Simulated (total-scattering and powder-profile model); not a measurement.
# Pair distribution function of AlAs

AlAs, cubic, space group F4̄3m (No. 216); a = 5.661 Å. G(r) = 4πr(ρ(r) − ρ₀) was simulated for X-rays from the atoms' positions and thermal motion, cut at Q = 22 Å⁻¹ as a measurement would be.

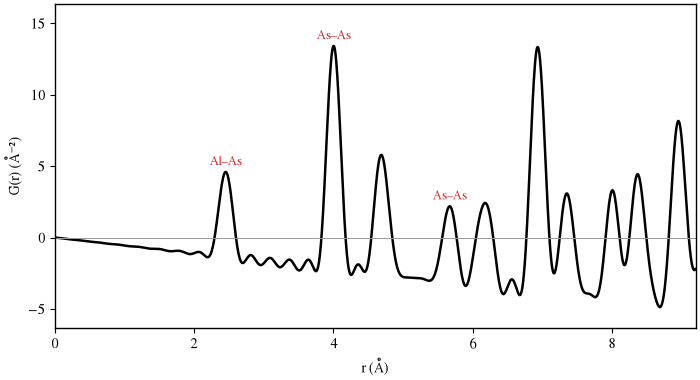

Al–As pairs make the first peak, at 2.45 Å. In the structure Al has four As neighbours at 2.45 Å. Next come Al–Al pairs at 4.00 Å and As–As pairs at 4.00 Å. With X-rays a pair counts by the product of its electrons: As–As weighs 6.4 times as much as Al–Al. Below the first distance there are no pairs, so G(r) falls along −4πρ₀r, here with ρ₀ = 0.044 atoms/Å³; the ripples on that line and between the peaks come from the cut at Q = 22 Å⁻¹.
